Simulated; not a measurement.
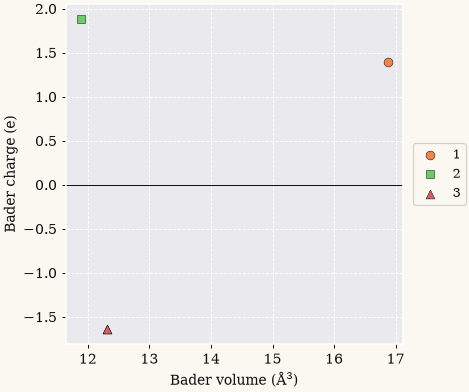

Bader charges of the atoms (positive: electrons lost), against the volumes of their basins.

The material is LaZrN₂, space group P4/mmm, 4 atoms in the cell.

Method: DFT PBE, scalar-relativistic, plane waves, PAW, no spin polarisation, 16×16×8 k mesh, 420 eV cutoff.

Which number is which element?

Answer. 1 is La; 2 is Zr; 3 is N. The Bader charges are Zr +1.88 e, La +1.40 e and N −1.64 e.

The structure is an invented one, so it need not be a known or stable phase.

Timing: the PBE single point behind this (4 atoms in its input) took 55 s of wall time on one thread of Intel Xeon at 2.7 GHz, with a peak memory of 0.67 GiB. The host was shared, so the time is rough. The program was a development build.
